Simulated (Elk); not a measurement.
Take the following structure.

```
Mo Pd
1.0
     2.79390    0.00000    0.00000
     0.00000    4.56637    0.00000
    -1.39695    0.00000    2.41958
Mo Pd
1 1
Cartesian
  1.3969 2.2832 0.8065
  0.0700 0.0000 1.6131
```

Characterise the structure given above.

Answer. The formula is MoPd. Symmetry: Pm (No. 6), primitive monoclinic lattice. The cell has 2 atoms, namely 1 Mo, 1 Pd. About every Mo there are six Mo and six Pd in an anticuboctahedral arrangement (2.79 Å to Mo, 2.76 to 2.83 Å to Pd). Pd is coordinated by six Mo and six Pd in an anticuboctahedral arrangement (2.76 to 2.83 Å to Mo, 2.79 Å to Pd). The bonds build a three-dimensional framework.

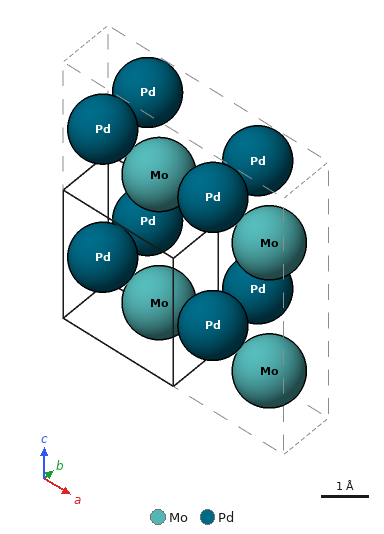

This spheres-only model is shown slightly off an axis. The drawing covers 2×1×2 cells, and the solid lines enclose one conventional unit cell.

Origin of the cell: a structure listed in the Materials Project. The cell was then strained or its atoms displaced on purpose. It was run through Elk as a DFT input.

Time and hardware: the Elk run behind this (2 atoms in its input) needed 6.1 min (wall time) on one thread (processor not recorded). The command was `OMP_NUM_THREADS=1 elk`.
